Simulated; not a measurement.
# Predicting a coupling of FeO in P-1, not its usual structure from a short series in isotropic strain

One exchange coupling of FeO in P-1, not its usual structure was computed for several values of isotropic strain. Fit a simple law to all rows but one, and predict the row left out.

Program: an electronic-structure code. Level of theory: PBEsol with U = 4.5 eV on Fe d; plane-wave spin-polarised DFT, collinear, PAW, exchange couplings from one run's states; PAW set soft_1. Results are calculated unless marked as measured.

In doubt: couplings from runs with rigid moments are approximate, which bears on exchange couplings and what follows from them; warnings of the run leave room for a lower electronic state (in some of the runs), so energies may not be the lowest and differences between runs may mislead.

## (1) The starting structure

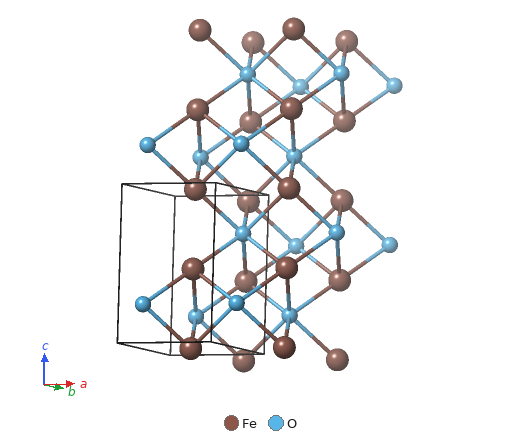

The starting structure, seen from a free direction (iron brown, oxygen blue). 2×2×2 cells are drawn. Some periodic images of atoms are drawn too.

## (2) The reference run

Contents of input.yaml:

```yaml
crystal:
  lattice:
    - [3.0488587354, 0.0, 0.0]
    - [1.5215942087, 2.6823606015, 0.0]
    - [0.1382020491, 0.2344548864, 5.2676308955]
  atoms:
    - { symbol: Fe, position: [0.5, 0.5, 0.0], spin: 3.4 }
    - { symbol: Fe, position: [0.5, 0.5, 0.5], spin: -3.4 }
    - { symbol: O, position: [0.163763, 0.170933, 0.255701] }
    - { symbol: O, position: [0.836237, 0.829067, 0.744299] }
magnetization:
  spin_polarized: true
kpoints:
  mp_grid: { grid: [10, 10, 6] }
  band_path:
    path:
      - [0.0, 0.0, 0.0]
      - [-0.5, 0.0, 0.0]
      - [0.0, 0.0, -0.5]
      - [0.0, 0.0, 0.0]
      - [0.0, -0.5, 0.0]
      - [-0.5, -0.5, -0.5]
      - [0.0, 0.0, 0.0]
    npoints: 11
hamiltonian:
  xc: pbesol
  hubbard:
    sites: [{ species: Fe, l: d, u_eff: 4.5, starting_ns: occupation_matrices }]
    projectors: ortho-atomic
  pseudopotentials: { kind: paw, paw: { folder: soft_1 }, xc_functional: pbe }
scf:
  occupations: { method: fermi_dirac, width: 0.05 }
  lower_state_search: "off"
output:
  write_bands: true
  eigenstates:
    nscf_kmesh: { grid: [10, 10, 6] }
    top_band: c44
    exchange_couplings: { magnetic: [{ species: Fe }], moments: rigid }
checkpoint:
  read: ground.run
```

Launch:

```bash
$ dft run input.yaml --threads 4 --pin off --max-ram 8192MiB --backend cpu --events-out ev --progress --plain --runs-dir out
```

Numbers of over 12 decimals in the logs are rounded to 6 here.

Log:

```text
[...]
k-point 1 ↑: bands = [... 18 lower, 9.7522, 10.2473, 10.6997, 11.1292, 13.5271, 14.9528, 15.1428, 15.9198, ... 5 higher]
  k-point 2 ↑: bands = [... 18 lower, 9.4684, 10.5877, 10.9646, 11.0630, 14.4274, 14.8125, 15.0982, 15.8990, ... 5 higher]
  k-point 303 ↓: bands = [... 18 lower, 8.9847, 10.0716, 10.7651, 10.9789, 14.8233, 15.2234, 15.6246, 16.2787, ... 5 higher]
Occupation matrices written to <dir>
[key lines of the parts left out:]
SCF converged after 14 iterations
Magnetization: -0.0000 μB (22.0000 up, 22.0000 down)
Free energy (F): -10014.678889 eV
Fermi energy:    12.433895 eV
```

It took 28 s on 4 threads of Intel Xeon 6975P-C (Granite Rapids), shared host; peak memory 1.5 GiB; 1.8 min of CPU time.

The state is antiferromagnetic, the couplings are taken by the formula for rigid moments, and E = −Σ J_ij e_i·e_j over ordered pairs of unit vectors. The series follows the Fe–Fe pairs at 3.95 Å that are the strongest in this run. The other runs scale the cell and the atoms with it by 1 + ε, without relaxing, and converge the same order anew.

## (3) The series

| strain ε (%) | J (meV) | mean-field temperature (K) | largest moment (μB) | cheapest rotation on the mesh | gap |
| --- | --- | --- | --- | --- | --- |
| -4 | -5.415 | 309 | 3.34 | not negative | open |
| -2 | -4.308 | 246 | 3.39 | not negative | open |
| -1 | ? | ? | ? | ? | ? |
| 0 | -3.426 | 198 | 3.43 | not negative | open |
| +1 | -3.045 | 177 | 3.45 | not negative | open |
| +2 | -2.707 | 158 | 3.47 | not negative | open |
| +4 | -2.14 | 124 | 3.51 | not negative | open |

The cheapest rotation is the lowest energy of a small turn of the moments; a negative one marks a state that is not the lowest by its couplings. Wanted: J at strain ε = -1 %.

## (4) The fit

J is a net of several terms, and no law is assured; as a first guess try a power of the distance, |J| ∝ d^(−n), a straight line of ln|J| against ln(1 + ε): ln|J| = a + b ln(1 + ε), with n = −b.

| x = ln(1 + ε) | y = ln\|J\| | x − x̄ | y − ȳ | fit |
| --- | --- | --- | --- | --- |
| -0.04082 | 1.689 | -0.0421 | 0.481 | 1.697 |
| -0.02020 | 1.460 | -0.0215 | 0.252 | 1.458 |
| 0 | 1.231 | -0.00132 | 0.0229 | 1.224 |
| 0.009950 | 1.114 | 0.00863 | -0.0950 | 1.109 |
| 0.01980 | 0.9958 | 0.0185 | -0.213 | 0.9944 |
| 0.03922 | 0.7608 | 0.0379 | -0.448 | 0.7695 |

With x̄ = 0.001325 and ȳ = 1.209, least squares gives b = Σ(x − x̄)(y − ȳ)/Σ(x − x̄)² = -11.59 and a = ȳ − b x̄ = 1.224. At x = -0.01005 the line gives y = 1.340, so J = -3.82 meV.

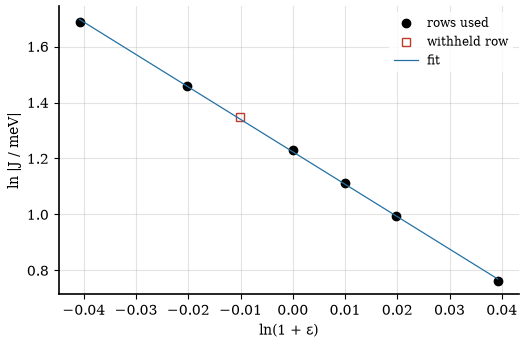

The straight-line fit, with the withheld run beside it.

## (5) Results

* J predicted by the fit: -3.82 meV
* J of the withheld run: -3.85 meV
* mean-field temperature of the withheld run: 221 K
* largest moment of the withheld run: 3.41 μB
* its cheapest rotation and gap: not negative, open

What this shows: The fit predicts -3.82 meV, and the withheld run gave -3.85 meV: a miss of under 1 %. The line holds the rows used within 1 % of J. At constrained moments the reference run gives -2.77 meV for these pairs.

To bear in mind: Leaving out the upper third of the empty bands moves the rigid couplings by up to 5.2 % in these runs, a measure of how firm the rows are. Computed site moments are counted inside spheres whose size follows the cell. Couplings at rigid moments can miss size and sign. Atoms were strained with the cell and not relaxed. Temperatures are mean-field values for classical spins, which lie above the model's own transition. Against total energies, these couplings put the other orders at 7.5 meV («antiferro q=(1/2,0,0) +−+−», self-consistent 0.20), 26 meV («antiferro q=(0,0,1/2) +−+−», self-consistent 16), 38 meV («antiferro q=(1/2,0,0) +−−+», self-consistent 37) and 59 meV («ferro ++», self-consistent 39) a magnetic atom above «antiferro +−» (free energies at a smearing of 0.05 eV; pairs out to 9.9 Å, the last 1 Å of which moves the sums by up to 0.045 meV; q in fractions of the reciprocal vectors of the smallest cell). The cell is a computed entry of a database, at its computed volume; whether it is the phase that this substance takes at low temperature was not checked, so the results belong to this structure alone. The program's own search for lower states was off in the run that this rests on.

[Logs and program files are shortened in this print: banners, set-up blocks, solver, clock and traceback lines can be left out without a mark of their own.]

[Logs are printed without paths, hosts, clocks, repeated set-up lines and the standing remarks that a program may print on its own settings, such as how far it seeks lower states.]

[Hosts, paths, dates, database ids (printed as entryN), source tags and the programs' standing remarks are cut or masked in the printed files.]

[Where a cell is said to come from a database of computed structures, the database is the Materials Project.]
